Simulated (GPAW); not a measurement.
Consider Rb2O (R-3m).

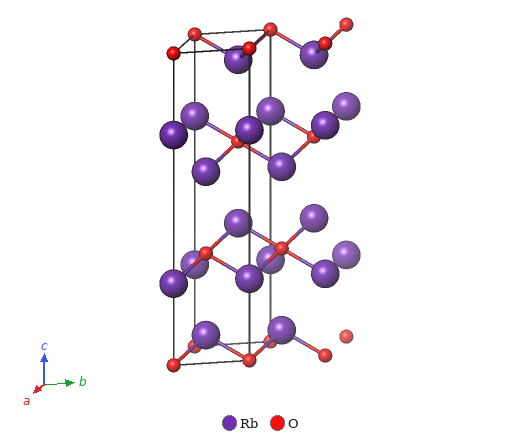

The structure (rubidium purple, oxygen red). Bonds to atoms that aren't drawn are left out. 1×2×1 conventional cells are drawn. Some periodic images of atoms are drawn too.

```cif
data_structure
_symmetry_space_group_name_H-M 'P 1'
_symmetry_Int_Tables_number 1
_cell_length_a 6.4426
_cell_length_b 6.4426
_cell_length_c 6.4426
_cell_angle_alpha 39.225
_cell_angle_beta 39.225
_cell_angle_gamma 39.225
_cell_volume 96.21
loop_
_atom_site_label
_atom_site_type_symbol
_atom_site_fract_x
_atom_site_fract_y
_atom_site_fract_z
_atom_site_occupancy
Rb1 Rb 0.73820 0.73820 0.73820 1
Rb2 Rb 0.26180 0.26180 0.26180 1
O3 O 0.00000 0.00000 0.00000 1
```

Absorber: atom 3, with 6 Rb at 2.80 Å (distorted octahedral, site symmetry -3m). Method: GPAW, LDA, full core hole (charged cell), 9-atom cell with 6.4 Å between holes, 3×3×3 k points, dipole transitions, Gaussian full width 0.9 eV up to 4 eV, rising linearly to 3.5 eV at 25 eV.

**Question.** What does the O K edge look like?

Main maxima up to 24 eV above the zero (height): 1.8 eV (0.46), 3.6 eV (0.94), 5.2 eV (1.55), 7.7 eV (2.01), 11.4 eV (1.25), 14.4 eV (0.92) and 20.3 eV (1.06). A K edge sees empty p states on the absorber. The total-energy difference plus the lowest empty eigenvalue puts the zero at 530.79 eV. One term is added: -8.83 eV, since the hole is spin-paired here and a spin-polarised one costs that much less in the free atom (computed apart). The photon energy is then 521.96 eV. The functional and the charged cell's background leave an error in such absolute values: in the free atom LDA prices this hole 4.1 eV below PBE (computed apart), and PBE is itself good to a few eV.

The O K spectrum (energy from the lowest empty level; intensity scaled to a mean of 1 over the first 20 eV; polarised curves are means over the symmetry-equivalent atoms):

```csv
E (eV),isotropic,ε ⊥ c,ε ∥ c
-2.0,0.00,0.00,0.00
-0.5,0.00,0.00,0.00
1.0,0.22,0.15,0.37
2.5,0.34,0.30,0.42
4.0,0.86,0.46,1.64
5.5,1.44,1.80,0.73
7.0,1.76,1.87,1.53
8.5,1.69,1.72,1.62
10.0,1.01,1.09,0.85
11.5,1.25,1.27,1.21
13.0,0.87,0.89,0.83
14.5,0.92,0.98,0.80
16.0,0.78,0.69,0.97
17.5,0.87,0.73,1.15
19.0,1.01,0.98,1.08
20.5,1.06,1.09,1.01
22.0,0.99,0.95,1.06
23.5,0.94,0.94,0.94
25.0,0.98,1.06,0.83
26.5,1.06,1.15,0.90
28.0,1.05,1.08,1.00
29.5,1.01,0.99,1.06
31.0,0.99,0.96,1.04
```

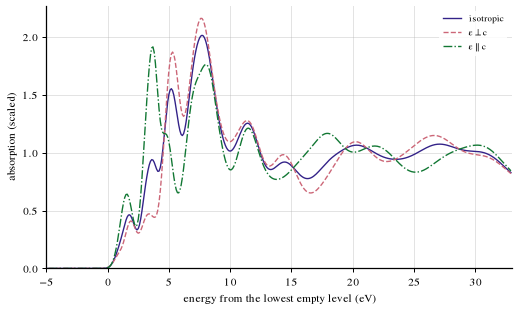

The O K edge.

The holes are only 6.4 Å apart, so the shape is probably not converged with cell size; no larger cell was run here. The mesh is coarse (0.35 Å⁻¹ between points), so small maxima may be mesh ripples. The structure is a computed Materials Project entry and may be a hypothetical form.

Wall times of the underlying runs (GPAW, LDA, Rb2O, cutoff 500 eV), all on 2 MPI ranks of Arm Neoverse V2, shared host:

| run | atoms | k-mesh | spectrum's k-mesh | empty bands | core hole | wall time |
| --- | --- | --- | --- | --- | --- | --- |
| SCF | 3 | 7×7×7 | – | – | – | 81 s |
| core-level spectrum | 9 | 2×2×2 | 3×3×3 | 174 | FCH | 3.7 min |

[Banner, clock and machine lines of the logs are left out without a mark of their own.]

[Logs are printed without paths, hosts, clocks, repeated set-up lines and the standing remarks that a program may print on its own settings, such as how far it seeks lower states.]

[Hosts, paths, dates, database ids (printed as entryN), source tags and the programs' standing remarks are cut or masked in the printed files.]

[Lists of maxima count a maximum above −3 eV only where it reaches 4 % of the highest in the window and stands out from its surroundings by 2 % of it (1.5 % where it reaches 55 %); shoulders and weaker maxima are passed over, and of the rest the first, up to two pre-edge ones and the few strongest are named.]
